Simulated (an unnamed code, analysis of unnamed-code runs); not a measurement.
## Charge state +2 of Fe_Li in LiCl (Fm-3m)

Aim: the structure, spin and electronic states of Fe_Li in LiCl (Fm-3m) with charge +2. The model is a cell of 64 host atoms with 1 Li taken out and 1 Fe put in.

Calculated with the unnamed code; plane-wave PAW DFT, LDA; relaxation and single points of a defect supercell at fixed charge in a uniform background.

### 1. Set-up

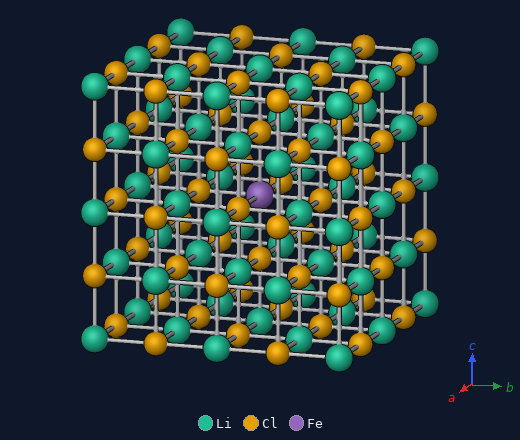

The cell as given, slightly off an axis (lithium teal, chlorine orange, iron purple). Some periodic images of atoms are drawn too.

The cell holds 64 atoms: 31 Li, 32 Cl and 1 Fe. Its edges and angles: a = 9.929 Å, b = 9.929 Å, c = 9.929 Å, α = 90.0°, β = 90.0°, γ = 90.0°. It derives from LiCl (space group Fm-3m). Nearest the centre at fractional (0.500, 0.500, 0.500): Fe57 at 0.00 Å, Cl61 at 2.48 Å, Cl31 at 2.48 Å, Cl53 at 2.48 Å, Cl46 at 2.48 Å, Cl62 at 2.48 Å, Cl63 at 2.48 Å, Li12 at 3.51 Å. The cell carries charge +2.

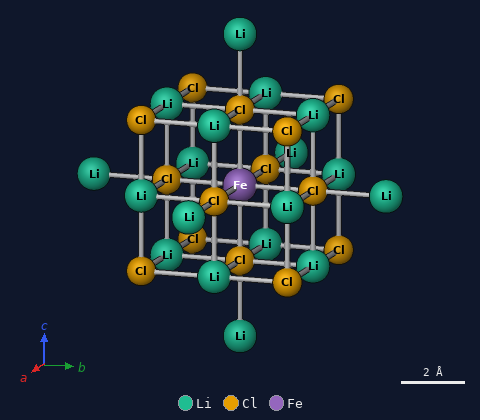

The atoms within 5 Å of the centre.

Screening for the image-charge correction: ε∞ = 3.15, ε0 = 9.36, computed on the host (DFPT, PBEsol, on the LDA cell), and a cell off the functional's own equilibrium shifts the ionic part.

The cell's shortest repeat is 9.9 Å.

Spin is on, and the cell's moment is fixed at 5 μB.

### 2. Relaxation, LDA

Random displacements of about 0.05 Å break the site symmetry at the start, so that the relaxation can reach a distorted minimum if there is one. Forces are taken at the zone centre alone. The cell holds 2 electrons fewer than the neutral one, with a uniform background that keeps it neutral on the whole. The moment is locked at 5 μB to get this spin state; other moments, where tried, are runs of their own.

qp2_M5.relax_smeared/input.yaml reads:

```yaml
crystal:
  lattice:
    - [9.92897872, 0.0, 0.0]
    - [0.0, 9.92897872, 0.0]
    - [0.0, 0.0, 9.92897872]
  atoms:
    - { symbol: Li, position: [0.0, 0.0, 0.0] }
    - { symbol: Li, position: [0.0, 0.25, 0.25] }
    - { symbol: Li, position: [0.25, 0.0, 0.25] }
    - { symbol: Li, position: [0.25, 0.25, 0.0] }
    - { symbol: Cl, position: [0.0, 0.0, 0.25] }
    - { symbol: Cl, position: [0.0, 0.25, 0.0] }
    - { symbol: Cl, position: [0.25, 0.0, 0.0] }
    - { symbol: Cl, position: [0.25, 0.25, 0.25] }
    - { symbol: Li, position: [0.0, 0.0, 0.5] }
    - { symbol: Li, position: [0.0, 0.25, 0.75] }
    - { symbol: Li, position: [0.25, 0.0, 0.75] }
    - { symbol: Li, position: [0.25, 0.25, 0.5] }
    - { symbol: Cl, position: [0.0, 0.0, 0.75] }
    - { symbol: Cl, position: [0.0, 0.25, 0.5] }
    - { symbol: Cl, position: [0.25, 0.0, 0.5] }
    - { symbol: Cl, position: [0.25, 0.25, 0.75] }
    - { symbol: Li, position: [0.0, 0.5, 0.0] }
    - { symbol: Li, position: [0.0, 0.75, 0.25] }
    - { symbol: Li, position: [0.25, 0.5, 0.25] }
    - { symbol: Li, position: [0.25, 0.75, 0.0] }
    - { symbol: Cl, position: [0.0, 0.5, 0.25] }
    - { symbol: Cl, position: [0.0, 0.75, 0.0] }
    - { symbol: Cl, position: [0.25, 0.5, 0.0] }
    - { symbol: Cl, position: [0.25, 0.75, 0.25] }
    - { symbol: Li, position: [0.0, 0.5, 0.5] }
    - { symbol: Li, position: [0.0, 0.75, 0.75] }
    - { symbol: Li, position: [0.25, 0.5, 0.75] }
    - { symbol: Li, position: [0.25, 0.75, 0.5] }
    - { symbol: Cl, position: [0.0, 0.5, 0.75] }
    - { symbol: Cl, position: [0.0, 0.75, 0.5] }
    - { symbol: Cl, position: [0.25, 0.5, 0.5] }
    - { symbol: Cl, position: [0.25, 0.75, 0.75] }
    - { symbol: Li, position: [0.5, 0.0, 0.0] }
    - { symbol: Li, position: [0.5, 0.25, 0.25] }
    - { symbol: Li, position: [0.75, 0.0, 0.25] }
    - { symbol: Li, position: [0.75, 0.25, 0.0] }
    - { symbol: Cl, position: [0.5, 0.0, 0.25] }
    - { symbol: Cl, position: [0.5, 0.25, 0.0] }
    - { symbol: Cl, position: [0.75, 0.0, 0.0] }
    - { symbol: Cl, position: [0.75, 0.25, 0.25] }
    - { symbol: Li, position: [0.5, 0.0, 0.5] }
    - { symbol: Li, position: [0.5, 0.25, 0.75] }
    - { symbol: Li, position: [0.75, 0.0, 0.75] }
    - { symbol: Li, position: [0.75, 0.25, 0.5] }
    - { symbol: Cl, position: [0.5, 0.0, 0.75] }
    - { symbol: Cl, position: [0.5, 0.25, 0.5] }
    - { symbol: Cl, position: [0.75, 0.0, 0.5] }
    - { symbol: Cl, position: [0.75, 0.25, 0.75] }
    - { symbol: Li, position: [0.5, 0.5, 0.0] }
    - { symbol: Li, position: [0.5, 0.75, 0.25] }
    - { symbol: Li, position: [0.75, 0.5, 0.25] }
    - { symbol: Li, position: [0.75, 0.75, 0.0] }
    - { symbol: Cl, position: [0.5, 0.5, 0.25] }
    - { symbol: Cl, position: [0.5, 0.75, 0.0] }
    - { symbol: Cl, position: [0.75, 0.5, 0.0] }
    - { symbol: Cl, position: [0.75, 0.75, 0.25] }
    - { symbol: Fe, position: [0.5, 0.5, 0.5], spin: 5.0 }
    - { symbol: Li, position: [0.5, 0.75, 0.75] }
    - { symbol: Li, position: [0.75, 0.5, 0.75] }
    - { symbol: Li, position: [0.75, 0.75, 0.5] }
    - { symbol: Cl, position: [0.5, 0.5, 0.75] }
    - { symbol: Cl, position: [0.5, 0.75, 0.5] }
    - { symbol: Cl, position: [0.75, 0.5, 0.5] }
    - { symbol: Cl, position: [0.75, 0.75, 0.75] }
  host:
    repeats: [2, 2, 2]
    atoms:
      - { symbol: Li, position: [0.0, 0.0, 0.0] }
      - { symbol: Li, position: [0.0, 0.5, 0.5] }
      # ... 6 more atoms of the perfect host
total_charge: 2
basis:
  ecutwfc: 420
  xc_grid: 2
hamiltonian:
  xc: lda
kpoints:
  mp_grid: { grid: [1, 1, 1] }
magnetization:
  spin_polarized: true
  initial_magnetization: 5
  spin_locking: { lock_magnetization: hard }
scf:
  occupations: { method: fermi_dirac, width: 0.01 }
  max_iter: 80
output:
  forces: true
  charged_corrections:
    epsilon: 3.15
    static_epsilon: 9.36
    defect_position: [0.5, 0.5, 0.5]
relax:
  f_tol: 0.01
  max_steps: 80
  random_displacement: { amplitude: 0.05, seed: 7029 }
checkpoint:
  write: "../qp2_M5.relax_smeared.run"
  compress: false
  write_wavefunctions: true
  write_every: 100000
```

The run is started by

```bash
> dft run input.yaml --threads 4 --pin off --max-ram 7536MiB --backend cpu --events-out ev --progress --plain --runs-dir out
```

Numbers of over 12 decimals in the logs are rounded to 6 here.

Log:

```text
[... repeated set-up lines and file paths are left out, and long positions are rounded to six places ...]
Warning: where an SCF of this run starts from atoms to list the orders of its open shells, Fe (site 56, from 0) starts with 4.00 μB on its 3d shell, in the place of the 5.00 μB that the deck gives it: its open shells can hold no more by Hund's first rule. [...]
Engine: dft, aarch64-unknown-linux-gnu
Pseudopotentials: kind: paw
Pseudopotential: Li, paw, valence charge 3, recommended cutoff 420 eV (normal), Li.paw
Pseudopotential: Cl, paw, valence charge 7, recommended cutoff 420 eV (normal), Cl.paw
Pseudopotential: Fe, paw, valence charge 16, recommended cutoff 420 eV (normal), Fe.paw
Functional definition: SPW92
  exchange = slater_x
  correlation = pw_c
Crystal: 64 atoms, lattice volume = 978.845 Å³
Basis set: ecut = 420 eV, 19213 PW (Γ), exchange–correlation on 144×144×144 points (8 copies of the dense FFT grid, shifted against one another)
Bands: 232, of which v1, the nominal top of the filled ones, is band 166 counted from 1 (165 counted from 0)
Symmetry: 1 space group operations
k-points: 1
Non-local potential: Li, projectors of the file, l = 0: 3, l = 1: 2, l = 2: 1
Non-local potential: Cl, projectors of the file, l = 0: 2, l = 1: 2, l = 2: 2
Non-local potential: Fe, projectors of the file, l = 0: 3, l = 1: 2, l = 2: 3, l = 3: 1
PAW form: soft (Blöchl's): semilocal exchange-correlation on the pseudo side does not see the compensation charge
PAW frozen core: Cl, regenerated for the run's functional, and the local potential with it (the file was generated under x = pbe(κ = 0.804, μ = 0.219515), c = pbe(β = 0.066725))
PAW frozen core: Fe, regenerated for the run's functional, and the local potential with it (the file was generated under x = pbe(κ = 0.804, μ = 0.219515), c = pbe(β = 0.066725))
PAW one-centre angular grid: Li, 110 points (default); XC on 64 Gauss nodes
PAW one-centre angular grid: Cl, 110 points (default); XC on 64 Gauss nodes
PAW one-centre angular grid: Fe, 590 points (default); XC on 64 Gauss nodes
Initial density: superposition of atomic densities (chi_scale 0.1, normalization cell, long waves kept (reshape's long-wave potential 0.27 eV rms))
Starting moments: Σ|m| = 5 μB on 1 of 64 sites
Initial wavefunctions: pseudopotential atomic-orbital guess
Functional: x = slater, c = lda
SCF iter   1: F=—  HF=-44209.137655 eV  |F-HF|=—  |Δ(HF+E_count)|=         —  Δρ=6.02e-2 (↑2.95e-2 ↓6.02e-2)  dr2=8.22e1  dr2_m=2.66e0  M=5.000 μB ∫|m|=5.001 μB  β_m=0.30  ethr=3.10e-3  ⟨swp⟩=8.5  Hψ=2383  notcnv=0  defer=94
preconditioner: auto → Kerker (q_TF=auto, 2.277 Å⁻¹)  [metal: Δε(μ)=0.009 eV  Ē_g=12.376 eV  σ=0.010 eV  W_gap=0.20  n_scr=178 (ndim 8)  ℏωp=19.2 eV  f_vac=0.000  D(μ)=110.10/eV (n_scr^D=1502)]
spin=Collinear: Kerker preconditioning applied to the charge; magnetization (m = ρ↑ − ρ↓) channel mixes plain (no charge-response kernel on spin).
SCF iter   2: F=—  HF=-44206.636501 eV  |F-HF|=—  |Δ(HF+E_count)|=    2.50e0  Δρ=1.27e-2 (↑1.23e-2 ↓1.27e-2)  dr2=6.43e0  dr2_m=8.61e-2  M=5.000 μB ∫|m|=5.014 μB  β_m=0.32  ethr=3.10e-3  ⟨swp⟩=3.5  Hψ=1002  notcnv=0  defer=116
SCF iter   3: F=—  HF=-44205.313173 eV  |F-HF|=—  |Δ(HF+E_count)|=    1.32e0  Δρ=9.88e-3 (↑8.59e-3 ↓9.88e-3)  dr2=2.48e0  dr2_m=1.43e-1  M=5.000 μB ∫|m|=5.021 μB  β_m=0.63  ethr=1.94e-3  ⟨swp⟩=3.0  Hψ=651  notcnv=0  defer=116
SCF iter   4: F=—  HF=-44204.874239 eV  |F-HF|=—  |Δ(HF+E_count)|=   4.39e-1  Δρ=9.59e-3 (↑2.43e-3 ↓9.59e-3)  dr2=1.42e0  dr2_m=1.58e-1  M=5.000 μB ∫|m|=5.040 μB  β_m=0.81  ethr=7.48e-4  ⟨swp⟩=2.5  Hψ=850  notcnv=0  defer=116
SCF iter   5: F=—  HF=-44204.878107 eV  |F-HF|=—  |Δ(HF+E_count)|=   3.87e-3  Δρ=2.25e-3 (↑7.15e-4 ↓2.25e-3)  dr2=8.32e-2  dr2_m=1.37e-2  M=5.000 μB ∫|m|=5.031 μB  β_m=0.81  ethr=4.30e-4  ⟨swp⟩=3.0  Hψ=854  notcnv=0  defer=116
SCF iter   6: F=—  HF=-44204.854586 eV  |F-HF|=—  |Δ(HF+E_count)|=         —  Δρ=1.95e-3 (↑3.56e-4 ↓1.95e-3)  dr2=6.69e-2  dr2_m=6.74e-3  M=5.000 μB ∫|m|=5.027 μB  β_m=0.81  ethr=2.51e-5  ⟨swp⟩=3.0  Hψ=896  notcnv=0  defer=116
SCF iter   7: F=—  HF=-44204.863073 eV  |F-HF|=—  |Δ(HF+E_count)|=   8.49e-3  Δρ=2.07e-4 (↑2.00e-4 ↓2.07e-4)  dr2=1.49e-3  dr2_m=9.16e-5  M=5.000 μB ∫|m|=5.030 μB  β_m=0.76  ethr=2.02e-5  ⟨swp⟩=3.0  Hψ=593  notcnv=0  defer=116
SCF iter   8: F=—  HF=-44204.862806 eV  |F-HF|=—  |Δ(HF+E_count)|=   2.67e-4  Δρ=1.37e-4 (↑4.45e-5 ↓1.37e-4)  dr2=1.95e-4  dr2_m=3.89e-5  M=5.000 μB ∫|m|=5.030 μB  β_m=0.88  ethr=4.50e-7  ⟨swp⟩=2.0  Hψ=835  notcnv=0  defer=116
SCF iter   9: F=—  HF=-44204.862821 eV  |F-HF|=—  |Δ(HF+E_count)|=   1.49e-5  Δρ=4.63e-5 (↑1.42e-5 ↓4.63e-5)  dr2=3.53e-5  dr2_m=3.54e-6  M=5.000 μB ∫|m|=5.031 μB  β_m=0.89  ethr=5.89e-8  ⟨swp⟩=2.0  Hψ=796  notcnv=0  defer=116
SCF iter  10: F=—  HF=-44204.862821 eV  |F-HF|=—  |Δ(HF+E_count)|=   5.56e-7  Δρ=1.88e-5 (↑5.64e-6 ↓1.88e-5)  dr2=5.24e-6  dr2_m=6.76e-7  M=5.000 μB ∫|m|=5.031 μB  β_m=0.90  ethr=1.07e-8  ⟨swp⟩=2.0  Hψ=732  notcnv=0  defer=116
SCF iter  11: F=—  HF=-44204.862821 eV  |F-HF|=—  |Δ(HF+E_count)|=   3.89e-7  Δρ=1.49e-5 (↑2.91e-6 ↓1.49e-5)  dr2=3.33e-6  dr2_m=4.10e-7  M=5.000 μB ∫|m|=5.030 μB  β_m=0.90  ethr=1.58e-9  ⟨swp⟩=2.0  Hψ=795  notcnv=0  defer=116
SCF iter  12: F=—  HF=-44204.862821 eV  |F-HF|=—  |Δ(HF+E_count)|=   1.01e-7  Δρ=1.04e-5 (↑2.01e-6 ↓1.04e-5)  dr2=1.74e-6  dr2_m=1.85e-7  M=5.000 μB ∫|m|=5.031 μB  β_m=0.82  ethr=1.01e-9  ⟨swp⟩=2.0  Hψ=798  notcnv=0  defer=116
SCF iter  13: F=—  HF=-44204.862821 eV  |F-HF|=—  |Δ(HF+E_count)|=   2.06e-8  Δρ=1.43e-5 (↑1.26e-6 ↓1.43e-5)  dr2=3.09e-6  dr2_m=4.02e-7  M=5.000 μB ∫|m|=5.030 μB  β_m=0.81  ethr=5.25e-10  ⟨swp⟩=2.0  Hψ=778  notcnv=0  defer=116
SCF iter  14: F=—  HF=-44204.862821 eV  |F-HF|=—  |Δ(HF+E_count)|=   4.24e-8  Δρ=2.36e-6 (↑3.39e-7 ↓2.36e-6)  dr2=9.67e-8  dr2_m=1.25e-8  M=5.000 μB ∫|m|=5.031 μB  β_m=0.74  ethr=5.25e-10  ⟨swp⟩=1.0  Hψ=464  notcnv=0  defer=116
SCF iter  15: F=-44204.862819 eV  HF=-44204.862821 eV  |F-HF|=2.28e-6  |Δ(HF+E_count)|=   2.35e-8  Δρ=1.21e-5 (↑2.90e-7 ↓1.21e-5)  dr2=2.43e-6  dr2_m=3.19e-7  M=5.000 μB ∫|m|=5.031 μB  ethr=2.92e-11  ⟨swp⟩=1.0  Hψ=936  notcnv=0
SCF 1 converged in 15 iterations: F = -44204.862819 eV  dr2 = 2.43e-6
  greatest PAW one-centre occupation: 1.004 electrons in one spin orbital (limit 2), on the Fe atom at site 56 (counted from 0), in its partial waves of l = 1
relax step   1: F+E_penalty+E_count = -44204.86281851 eV  Δ(F+E_penalty+E_count) = +0.000e0 eV  max|allowed force component| = 1.202e0 eV/Å  Δτ_max = 0.0000 Å  (15 SCF iters, dr2 threshold 2.50e-6 eV, accepted)
[... the SCF cycles and remarks between the steps are left out from here to the last step ...]
relax step   2: F+E_penalty+E_count = -44205.97388710 eV  Δ(F+E_penalty+E_count) = -1.111e0 eV  max|allowed force component| = 3.508e-1 eV/Å  Δτ_max = 0.1502 Å  (7 SCF iters, dr2 threshold 9.04e-5 eV, accepted)
relax step   3: F+E_penalty+E_count = -44206.16456256 eV  Δ(F+E_penalty+E_count) = -1.907e-1 eV  max|allowed force component| = 2.570e-2 eV/Å  Δτ_max = 0.1267 Å  (7 SCF iters, dr2 threshold 7.69e-6 eV, accepted)
SCF iter   1: F=—  HF=-44206.165283 eV  |F-HF|=—  |Δ(HF+E_count)|=         —  Δρ=2.55e-4 (↑2.01e-4 ↓2.55e-4)  dr2=1.78e-3  dr2_m=5.53e-5  M=5.000 μB ∫|m|=5.028 μB  β_m=0.65  ethr=6.87e-6  ⟨swp⟩=5.5  Hψ=1158  notcnv=0  defer=122
SCF iter   2: F=—  HF=-44206.165876 eV  |F-HF|=—  |Δ(HF+E_count)|=   5.93e-4  Δρ=8.36e-5 (↑7.72e-5 ↓8.36e-5)  dr2=2.04e-4  dr2_m=4.66e-6  M=5.000 μB ∫|m|=5.028 μB  β_m=0.61  ethr=5.37e-7  ⟨swp⟩=2.0  Hψ=735  notcnv=0  defer=122
SCF iter   3: F=—  HF=-44206.165847 eV  |F-HF|=—  |Δ(HF+E_count)|=   2.90e-5  Δρ=2.29e-5 (↑2.29e-5 ↓2.17e-5)  dr2=1.78e-5  dr2_m=3.03e-7  M=5.000 μB ∫|m|=5.028 μB  β_m=0.74  ethr=6.16e-8  ⟨swp⟩=2.0  Hψ=799  notcnv=0  defer=122
SCF iter   4: F=—  HF=-44206.165846 eV  |F-HF|=—  |Δ(HF+E_count)|=   7.79e-7  Δρ=1.30e-5 (↑1.30e-5 ↓1.17e-5)  dr2=4.41e-6  dr2_m=3.39e-8  M=5.000 μB ∫|m|=5.028 μB  β_m=0.64  ethr=5.38e-9  ⟨swp⟩=2.0  Hψ=787  notcnv=0  defer=122
SCF iter   5: F=—  HF=-44206.165845 eV  |F-HF|=—  |Δ(HF+E_count)|=   7.59e-7  Δρ=4.14e-6 (↑4.14e-6 ↓3.58e-6)  dr2=2.08e-7  dr2_m=5.70e-8  M=5.000 μB ∫|m|=5.028 μB  β_m=0.82  ethr=1.33e-9  ⟨swp⟩=2.0  Hψ=787  notcnv=0  defer=122
SCF iter   6: F=—  HF=-44206.165846 eV  |F-HF|=—  |Δ(HF+E_count)|=   6.47e-8  Δρ=7.78e-7 (↑7.78e-7 ↓4.14e-7)  dr2=7.81e-9  dr2_m=1.19e-9  M=5.000 μB ∫|m|=5.028 μB  β_m=0.86  ethr=6.28e-11  ⟨swp⟩=2.0  Hψ=711  notcnv=0  defer=122
SCF iter   7: F=-44206.165845 eV  HF=-44206.165846 eV  |F-HF|=2.33e-8  |Δ(HF+E_count)|=   2.26e-9  Δρ=1.20e-6 (↑1.94e-7 ↓1.20e-6)  dr2=2.50e-8  dr2_m=2.44e-9  M=5.000 μB ∫|m|=5.028 μB  ethr=2.36e-12  ⟨swp⟩=1.0  Hψ=1267  notcnv=0
SCF 4 converged in 7 iterations: F = -44206.165845 eV  dr2 = 2.50e-8
relax step   4: F+E_penalty+E_count = -44206.16584548 eV  Δ(F+E_penalty+E_count) = -1.283e-3 eV  max|allowed force component| = 4.344e-3 eV/Å  Δτ_max = 0.0086 Å  (7 SCF iters, accepted)
NSCF: frozen V_eff on 1 k-points
the band table was solved once a step of the walk had ended and its energy, with any forces and stress, was formed, with the checks that follow a solve (2276 applications of the Hamiltonian). They found nothing against the state; [...]
SCF converged after 7 iterations
Stability checked in part: among states of this total moment the steps that led to this state did not find it unstable. No probe was made; neither looks for a lower state of another moment (fixed_total_moment; see scf.lower_state_search)
Magnetization: 5.0000 μB (168.0000 up, 163.0000 down)
Absolute magnetization: 5.0282 μB (∫|ρ↑−ρ↓|, with the PAW one-centre terms)
Spin contamination: 0.0056 ħ² per cell (⟨S²⟩ above its minimum at these occupations)
Per-site moments (μB) at R_I (Å): [(-8.66746540628284e-6, 1.030249), (5.87167163490513e-5, 1.014944), (5.9014507949520506e-5, 1.015057), [... 61 left out ...]
Free energy (F): -44206.165845 eV
Harris-Foulkes:  -44206.165846 eV  (|F-HF|=2.33e-8)
Internal energy: -44206.165845 eV  (E = F + TS)
E sigma→0 (E₀):  -44206.165845 eV
Fermi energy:    3.112038 (↑ 5.778539, ↓ 3.033448) eV
--- Per-component energies (eV) ---
  E_band       = -3405.416223
  E_kinetic    = 6196.802343
  E_local      = -14045.318658  (includes V_loc(G=0)·N_el)
  E_nonlocal   = 174.327109
  E_hartree    = 4674.707345
  E_xc         = -3845.003180
  E_vxc        = -4479.876687  (∫ρ·V_xc dr)
  E_paw        = -21891.657961  (= ΣΔE_a)
  E_vpaw       = -600.756825  (= ΣTr[D̂ρ^β])
  E_aug_tail   = 0.004537  (compensation charges beyond the density's cutoff)
  E_ewald      = -15476.524652
  E_core_change = 6.497271  (= ΣΔE_core)
  E_smearing   = -0.000000  (= −TS)
  E_closure    = -0.000000  (closes the sum)
  E_deformation_potential = 25.432217  (in the stress; not in F)
  Σ components = -44206.165845   (vs F -44206.165845, Δ=0.00e0)
--- Forces (eV/Å), atoms counted from 1 ---
  atom   1  Li    -0.00119720     0.00154072    -0.00008882
  atom   2  Li    -0.00058957    -0.00250709    -0.00054554
  [... 9 atoms left out ...]
  atom  12  Li     0.00093508    -0.00036385    -0.00014166
  [... 6 atoms left out ...]
  atom  19  Li    -0.00031634     0.00018941     0.00041990
  [... 11 atoms left out ...]
  atom  31  Cl     0.00165637     0.00034128     0.00123656
  [... 2 atoms left out ...]
  atom  34  Li     0.00048058    -0.00053312    -0.00023943
  [... 11 atoms left out ...]
  atom  46  Cl     0.00005857     0.00021448     0.00066636
  [... 6 atoms left out ...]
  atom  53  Cl     0.00156634    -0.00115897     0.00203280
  [... 3 atoms left out ...]
  atom  57  Fe    -0.00055711     0.00051155    -0.00120832
  [... 3 atoms left out ...]
  atom  61  Cl    -0.00121403    -0.00000142    -0.00095565
  atom  62  Cl     0.00060503    -0.00164075     0.00000561
  atom  63  Cl    -0.00225843    -0.00055736    -0.00040335
  [... 1 atom left out ...]
  max |Σ_I F_I| component: 7.83e-8 eV/Å
--- Charged-cell corrections in eV (Makov–Payne, q = +2.000 e, ε = 9.360) ---
  F (periodic)     = -44206.165845  (uncorrected; the corrections below are reported, never added to it)
  E_corr1          = +0.879238  (monopole, q²α_M/2εL)
  F Makov-Payne    = -44205.286608  (F + E_corr1; no measured alignment; for a localised charge, not one spread in a band: unchecked)
  no potential alignment in this run, which stands beside a crystal: run the host's input off dft write-host-input, and read the two finished runs by dft place-levels (neither reads a slab, a wire or a sheet, whose cell leaves a vacuum)
--- Band table (eV) ---
  k-point 0 ↑: bands = ["-86.4170", "-52.7958", "-52.7957", "-52.7957", [... 224 left out ...] "12.6105", "12.6258", "12.6264", "12.6266"]
  k-point 0 ↓: bands = ["-82.1345", "-48.6431", "-48.6430", "-48.6430", [... 224 left out ...] "12.6368", "12.6821", "12.6859", "12.6868"]
--- Relaxed structure (4 steps of the walk, 4 accepted, 0 SCFs on fresh bases) ---
  F+E_penalty+E_count = -44206.16584548 eV   max|allowed force component| = 4.344e-3 eV/Å
  atoms:
    - { symbol: Li, position: [-7.52321219149315e-5, 5.803021225509609e-5, -0.000396] }
    - { symbol: Li, position: [-0.000157, 0.248068, 0.247360] }
    [... 9 atoms left out ...]
    - { symbol: Li, position: [0.239866, 0.240360, 0.499602] }
    [... 6 atoms left out ...]
    - { symbol: Li, position: [0.239951, 0.500156, 0.239724] }
    [... 11 atoms left out ...]
    - { symbol: Cl, position: [0.262946, 0.500168, 0.499552] }
    [... 2 atoms left out ...]
    - { symbol: Li, position: [0.499770, 0.240306, 0.239789] }
    [... 11 atoms left out ...]
    - { symbol: Cl, position: [0.499805, 0.263361, 0.499546] }
    [... 6 atoms left out ...]
    - { symbol: Cl, position: [0.499743, 0.500234, 0.262722] }
    [... 3 atoms left out ...]
    - { symbol: Fe, position: [0.499790, 0.500182, 0.499601] }
    [... 3 atoms left out ...]
    - { symbol: Cl, position: [0.499835, 0.500163, 0.736437] }
    - { symbol: Cl, position: [0.499760, 0.737022, 0.499603] }
    - { symbol: Cl, position: [0.736642, 0.500207, 0.499569] }
    [... 1 atom left out ...]
```

The job ended after 46 s (4 threads of Arm Neoverse V2, shared host; peak memory 1.5 GiB).

[end of part 1 of 2]

[Logs are printed without paths, hosts, clocks, repeated set-up lines and the standing remarks that a program may print on its own settings, such as how far it seeks lower states.]

[Hosts, paths, dates, database ids (printed as entryN), source tags and the programs' standing remarks are cut or masked in the printed files.]

[A defect's name tells the site on which it was built; relaxed atoms can leave that site.]

[For some hosts the program warned that the k-mesh of the response run may be too coarse for force constants and the static dielectric constant; such warnings are not shown here.]
